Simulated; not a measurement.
**CH₈AlBSi: one molecule under many settings**

Aim: run CH₈AlBSi under a spread of inputs, and see what each costs and gives.

Computed with an electronic-structure code, Gaussian basis. Level: the settings change from run to run.

1 further run of the same task is left out (it didn't finish).

### 1 The geometry

An earlier PBE0-D4 in a triple-zeta def2 set relaxation fixed the geometry.

12 atoms, charge 0, spin multiplicity 1.

Atoms are counted from 1 here; the program's logs count them from 0.

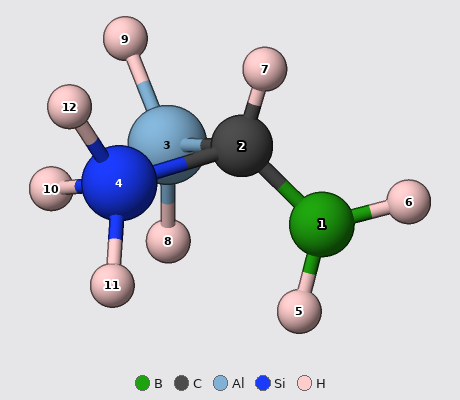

The geometry (boron green, carbon dark grey, aluminium light blue, silicon blue, hydrogen pink); atoms are numbered from 1 in the order of the file.

### 2 r2SCANh/6-31G

This run has coordinates scaled by 1.25, density fitting with def2-universal-jkfit, a point charge of 0.50 e beside it, D3(BJ) with three-body dispersion.

Contents of in.yaml:

```yaml
crystal:
  periodic: [false, false, false]
  atoms:
    - {symbol: B, position_ang: [-2.130056, 0.464994, 0.489468]}
    - {symbol: C, position_ang: [-0.284646, 0.842831, 0.524828]}
    - {symbol: Al, position_ang: [0.771663, -1.392133, 1.073285]}
    - {symbol: Si, position_ang: [0.936925, 0.683590, -1.427683]}
    - {symbol: H, position_ang: [-2.706246, -0.404789, -0.591249]}
    - {symbol: H, position_ang: [-3.046791, 0.969550, 1.563048]}
    - {symbol: H, position_ang: [0.177822, 1.762816, 1.418142]}
    - {symbol: H, position_ang: [-0.177838, -3.068409, 0.643022]}
    - {symbol: H, position_ang: [2.415514, -1.273543, 2.164846]}
    - {symbol: H, position_ang: [1.824007, -1.036076, -1.231200]}
    - {symbol: H, position_ang: [-0.021989, 0.499283, -2.997396]}
    - {symbol: H, position_ang: [2.337883, 1.882759, -1.586613]}
basis:
  gaussian: {orbitals: 6-31G, fitting: {mean_field: def2-universal-jkfit}, point_charges: [{charge: 0.50, position_ang: [5.736, -0.404, 0.756]}]}
hamiltonian: {xc: {name: r2SCANh}, dispersion: d3bjatm}
output: {forces: true}
```

Command:

```sh
> dft run in.yaml --threads 2 --pin off --events-out ev --progress --plain --max-ram 4352MiB
```

What it wrote, cut to the lines that bear on the results:

```text
Functional definition: r2SCANh
  name "r2SCANh"
  cite "Bursch, Neugebauer, Ehlert & Grimme, J. Chem. Phys. 156, 134105 (2022) doi:10.1063/5.0086040"
  cite "Furness, Kaplan, Ning, Perdew & Sun, J. Phys. Chem. Lett. 11, 8208 (2020) doi:10.1021/acs.jpclett.0c02405"
  cite "Furness, Kaplan, Ning, Perdew & Sun, J. Phys. Chem. Lett. 11, 9248 (2020) doi:10.1021/acs.jpclett.0c03077"
  parent r2scan
[...]
550 factors; integrals over basis functions are off by at most 1.2e-1 eV
[...]
mean field -16303.61447221 eV, -599.1467808669 hartree, gradient 4.7e-6 eV, S^2 0.000000; 0 other end points of the search recorded, 0 dependent functions left out
[...]
reference -16303.61448591 eV, -599.1467813704 hartree; 23, 23 occupied and 37, 37 virtual orbitals, 550 factors
Total energy: -16303.73683016 eV, -599.1512774386 hartree
Atom 0 at    -2.130056     0.464994     0.489468 Å, force     0.778242     0.105221    -0.136955 eV/Å
Atom 1 at    -0.284646     0.842831     0.524828 Å, force    -0.511993    -0.483997     0.999125 eV/Å
Atom 2 at     0.771663    -1.392133     1.073285 Å, force    -0.375873     0.289563     0.110938 eV/Å
Atom 3 at     0.936925     0.683590    -1.427683 Å, force    -0.103124    -0.208883     0.196040 eV/Å
Atom 4 at    -2.706246    -0.404789    -0.591249 Å, force     1.529523     2.077996     2.549381 eV/Å
Atom 5 at    -3.046791     0.969550     1.563048 Å, force     2.365007    -1.189988    -2.491255 eV/Å
Atom 6 at     0.177822     1.762816     1.418142 Å, force    -1.431680    -2.888635    -3.070417 eV/Å
Atom 7 at    -0.177838    -3.068409     0.643022 Å, force     1.235710     2.030483     0.487656 eV/Å
Atom 8 at     2.415514    -1.273543     2.164846 Å, force    -1.768133    -0.155605    -1.366586 eV/Å
Atom 9 at     1.824007    -1.036076    -1.231200 Å, force    -1.102826     2.026336     0.000984 eV/Å
Atom 10 at    -0.021989     0.499283    -2.997396 Å, force     1.547267     0.286953     2.466531 eV/Å
Atom 11 at     2.337883     1.882759    -1.586613 Å, force    -2.128344    -1.874636     0.231153 eV/Å
Dipole moment:    -0.170378     0.199204    -0.107729 e Å
```

Run time: 2 s. Hardware: 2 threads of Arm Neoverse V2, shared host.

Largest force 4.452 eV/Å, dipole 1.36 D.

### 3 B2GP-PLYP/cc-pVDZ

Contents of in.yaml:

```yaml
crystal:
  periodic: [false, false, false]
  atoms:
    - {symbol: B, position_ang: [-1.704045, 0.371996, 0.391574]}
    - {symbol: C, position_ang: [-0.227717, 0.674265, 0.419863]}
    - {symbol: Al, position_ang: [0.617330, -1.113706, 0.858628]}
    - {symbol: Si, position_ang: [0.749540, 0.546872, -1.142146]}
    - {symbol: H, position_ang: [-2.164997, -0.323831, -0.472999]}
    - {symbol: H, position_ang: [-2.437433, 0.775640, 1.250438]}
    - {symbol: H, position_ang: [0.142258, 1.410253, 1.134514]}
    - {symbol: H, position_ang: [-0.142270, -2.454727, 0.514418]}
    - {symbol: H, position_ang: [1.932411, -1.018834, 1.731877]}
    - {symbol: H, position_ang: [1.459205, -0.828861, -0.984960]}
    - {symbol: H, position_ang: [-0.017591, 0.399426, -2.397917]}
    - {symbol: H, position_ang: [1.870307, 1.506207, -1.269291]}
basis:
  gaussian: {orbitals: cc-pVDZ}
hamiltonian: {xc: {name: B2GP-PLYP}}
output: {forces: true}
```

Launched as before.

What it wrote:

```text
Functional definition: B2GP-PLYP
  name "B2GP-PLYP"
  cite "Karton, Tarnopolsky, Lamère, Schatz & Martin, J. Phys. Chem. A 112, 12868 (2008) doi:10.1021/jp801805p"
  cite "Becke, Phys. Rev. A 38, 3098 (1988) doi:10.1103/PhysRevA.38.3098"
  cite "Lee, Yang & Parr, Phys. Rev. B 37, 785 (1988) doi:10.1103/PhysRevB.37.785"
  parameter a = 0.65
  parameter c = 0.36
  exchange = (1 - a)*b88_x + a*exact_x
  correlation = (1 - c)*lyp_c + c*(mp2_os + mp2_ss)
970 factors; integrals over basis functions are off by at most 8.4e-4 eV
mean field evaluation 1: about -16297.5714 eV, gradient 3.4e1 eV
mean field evaluation 2: about -16297.6374 eV, gradient 3.4e1 eV
mean field evaluation 4: about -16300.6652 eV, gradient 2.7e0 eV
mean field evaluation 8: about -16300.6909 eV, gradient 2.1e-2 eV
mean field evaluation 16: about -16300.6909 eV, gradient 2.8e-6 eV
mean field -16300.69094674 eV, -599.0393432874 hartree, gradient 2.8e-6 eV, S^2 0.000000; 0 other end points of the search recorded, 0 dependent functions left out
12 core orbitals not correlated: weight in the atoms' cores, before any rotation towards them, 1.000 or more for the frozen orbitals, at most 0.000 for the correlated occupied ones
reference -16300.69109345 eV, -599.0393486791 hartree; 11, 11 occupied and 81, 81 virtual orbitals, 970 factors
second order -12.92808931 eV of doubles, -0.00000000 eV of singles
the calculation of the forces begins
Total energy: -16305.34520561 eV, -599.2103841461 hartree
Atom 0 at    -1.704045     0.371996     0.391574 Å, force    -0.241744     0.033305     0.008038 eV/Å
Atom 1 at    -0.227717     0.674265     0.419863 Å, force     0.011755     0.033068     0.106820 eV/Å
Atom 2 at     0.617330    -1.113706     0.858628 Å, force     0.100022    -0.369244     0.293938 eV/Å
Atom 3 at     0.749540     0.546872    -1.142146 Å, force     0.243892     0.097644    -0.483380 eV/Å
Atom 4 at    -2.164997    -0.323831    -0.472999 Å, force    -0.073550    -0.095817    -0.125445 eV/Å
Atom 5 at    -2.437433     0.775640     1.250438 Å, force    -0.117652     0.054503     0.130756 eV/Å
Atom 6 at     0.142258     1.410253     1.134514 Å, force     0.065031     0.171648     0.149928 eV/Å
Atom 7 at    -0.142270    -2.454727     0.514418 Å, force     0.023060     0.020675     0.008411 eV/Å
Atom 8 at     1.932411    -1.018834     1.731877 Å, force    -0.019480    -0.010871    -0.014861 eV/Å
Atom 9 at     1.459205    -0.828861    -0.984960 Å, force     0.001956     0.027290    -0.024117 eV/Å
Atom 10 at    -0.017591     0.399426    -2.397917 Å, force    -0.031121    -0.002058    -0.045188 eV/Å
Atom 11 at     1.870307     1.506207    -1.269291 Å, force     0.037831     0.039856    -0.004900 eV/Å
Dipole moment:     0.241180     0.207812    -0.156369 e Å
```

It took 6.5 s on 2 threads of Arm Neoverse V2, shared host.

Largest force 0.550 eV/Å, dipole 1.70 D.

### 4 r2SCAN50/cc-pVDZ

Options: multiplicity 3.

in.yaml, as its differences from that of step 3:

```diff
@@ -17,3 +17,3 @@
   gaussian: {orbitals: cc-pVDZ}
-hamiltonian: {xc: {name: B2GP-PLYP}}
-output: {forces: true}
+magnetization: {spin_polarized: true, initial_magnetization: 2}
+hamiltonian: {xc: {name: r2SCAN50}}
```

The command is unchanged.

What it wrote, cut to the lines that bear on the results:

```text
Functional definition: r2SCAN50
  name "r2SCAN50"
  cite "Bursch, Neugebauer, Ehlert & Grimme, J. Chem. Phys. 156, 134105 (2022) doi:10.1063/5.0086040"
  cite "Furness, Kaplan, Ning, Perdew & Sun, J. Phys. Chem. Lett. 11, 8208 (2020) doi:10.1021/acs.jpclett.0c02405"
  cite "Furness, Kaplan, Ning, Perdew & Sun, J. Phys. Chem. Lett. 11, 9248 (2020) doi:10.1021/acs.jpclett.0c03077"
  parent r2scan
[...]
970 factors; integrals over basis functions are off by at most 8.4e-4 eV
[...]
mean field -16309.07179893 eV, -599.3473339249 hartree, gradient 3.9e-5 eV, S^2 2.011836; 6 other end points of the search recorded, 0 dependent functions left out
reference -16309.07180911 eV, -599.3473342990 hartree; 24, 22 occupied and 80, 82 virtual orbitals, 970 factors
Total energy: -16309.07180911 eV, -599.3473342990 hartree
```

It took 13 s on 2 threads of Arm Neoverse V2, shared host.

⟨S²⟩ 2.012.

### 5 wB97M-V/STO-3G

This run has coordinates scaled by 1.12.

Contents of in.yaml:

```yaml
crystal:
  periodic: [false, false, false]
  atoms:
    - {symbol: B, position_ang: [-1.908531, 0.416635, 0.438563]}
    - {symbol: C, position_ang: [-0.255043, 0.755177, 0.470246]}
    - {symbol: Al, position_ang: [0.691410, -1.247351, 0.961664]}
    - {symbol: Si, position_ang: [0.839484, 0.612497, -1.279204]}
    - {symbol: H, position_ang: [-2.424796, -0.362691, -0.529759]}
    - {symbol: H, position_ang: [-2.729925, 0.868717, 1.400491]}
    - {symbol: H, position_ang: [0.159329, 1.579483, 1.270655]}
    - {symbol: H, position_ang: [-0.159343, -2.749294, 0.576148]}
    - {symbol: H, position_ang: [2.164301, -1.141095, 1.939702]}
    - {symbol: H, position_ang: [1.634310, -0.928324, -1.103156]}
    - {symbol: H, position_ang: [-0.019702, 0.447358, -2.685667]}
    - {symbol: H, position_ang: [2.094743, 1.686952, -1.421606]}
basis:
  gaussian: {orbitals: STO-3G}
hamiltonian: {xc: {name: wB97M-V}}
```

Launched as before.

What it wrote, cut to the lines that bear on the results:

```text
Functional definition: wB97M-V
  name "wB97M-V"
  cite "Mardirossian & Head-Gordon, J. Chem. Phys. 144, 214110 (2016) doi:10.1063/1.4952647"
  cite "Becke, J. Chem. Phys. 107, 8554 (1997) doi:10.1063/1.475007"
  cite "Vydrov & Van Voorhis, J. Chem. Phys. 133, 244103 (2010) doi:10.1063/1.3521275"
  # Of w^i u^j: cxij and so on, Table III.
[...]
  gx(w, u) = 1 - cx + cx01*u + cx10*w
  gss(w, u) = css00 + css04*u^4 + css10*w + css20*w^2 + css43*w^4*u^3
  gos(w, u) = cos00 + cos10*w + (cos20 + cos21*u)*w^2 + (cos60 + cos61*u)*w^6
[...]
      + integral(e_c_pw_mod_opposite_spin*gos(b97_w_opposite, b97_u_opposite)) + vv10(b, c)
435 factors; integrals over basis functions are off by at most 8.9e-5 eV
204 factors; integrals over basis functions are off by at most 2.6e-6 eV
[...]
mean field -16120.92202727 eV, -592.4329573488 hartree, gradient 3.2e-5 eV, S^2 0.000000; 0 other end points of the search recorded, 0 dependent functions left out
reference -16120.92206361 eV, -592.4329586842 hartree; 23, 23 occupied and 13, 13 virtual orbitals, 435 factors
Total energy: -16120.92206361 eV, -592.4329586842 hartree
```

Run time: 3.5 s. Hardware: 2 threads of Arm Neoverse V2, shared host.

### 6 revPBE/cc-pVDZ

Set apart from the defaults: atoms shaken by 0.15 Å, the search for lower states set to full.

Contents of in.yaml:

```yaml
crystal:
  periodic: [false, false, false]
  atoms:
    - {symbol: B, position_ang: [-1.534014, 0.284758, 0.583668]}
    - {symbol: C, position_ang: [-0.200450, 0.847076, 0.375750]}
    - {symbol: Al, position_ang: [0.735592, -1.082030, 0.687094]}
    - {symbol: Si, position_ang: [0.893419, 0.234628, -1.021915]}
    - {symbol: H, position_ang: [-2.160930, -0.372623, -0.532450]}
    - {symbol: H, position_ang: [-2.555021, 0.867212, 1.416901]}
    - {symbol: H, position_ang: [-0.138198, 1.520430, 1.104853]}
    - {symbol: H, position_ang: [0.077151, -2.681805, 0.720799]}
    - {symbol: H, position_ang: [1.881622, -1.108180, 1.863257]}
    - {symbol: H, position_ang: [1.234072, -0.794658, -1.097175]}
    - {symbol: H, position_ang: [-0.287737, 0.461634, -2.438928]}
    - {symbol: H, position_ang: [1.634152, 1.342534, -1.136850]}
basis:
  gaussian: {orbitals: cc-pVDZ}
hamiltonian: {xc: {name: revPBE}}
scf: {lower_state_search: full}
```

Launched as before.

What it wrote:

```text
Functional definition: revPBE
  name "revPBE"
  cite "Zhang & Yang, Phys. Rev. Lett. 80, 890 (1998) doi:10.1103/PhysRevLett.80.890"
  cite "Perdew, Burke & Ernzerhof, Phys. Rev. Lett. 77, 3865 (1996) doi:10.1103/PhysRevLett.77.3865"
  parameter kappa = 1.245
  parameter beta = 0.06672455060314922
  exchange = pbe_x(kappa = kappa, mu = beta*pi^2/3)
  correlation = pbe_c(beta = beta)
1289 factors; their error is unknown
mean field evaluation 1: about -16296.5419 eV, gradient 5.7e1 eV
mean field evaluation 2: about -16233.8873 eV, gradient 1.3e2 eV
mean field evaluation 4: about -16305.1354 eV, gradient 1.3e1 eV
mean field evaluation 8: about -16305.7350 eV, gradient 1.9e-1 eV
mean field evaluation 16: about -16305.6831 eV, gradient 3.8e-4 eV
mean field -16305.68312359 eV, -599.2228024028 hartree, gradient 2.7e-5 eV, S^2 0.000000; 0 other end points of the search recorded, 0 dependent functions left out
reference -16305.68318298 eV, -599.2228045856 hartree; 23, 23 occupied and 81, 81 virtual orbitals, 1289 factors
Total energy: -16305.68318298 eV, -599.2228045856 hartree
```

Wall time 1.7 s (2 threads of Arm Neoverse V2, shared host).

[end of part 1 of 2]
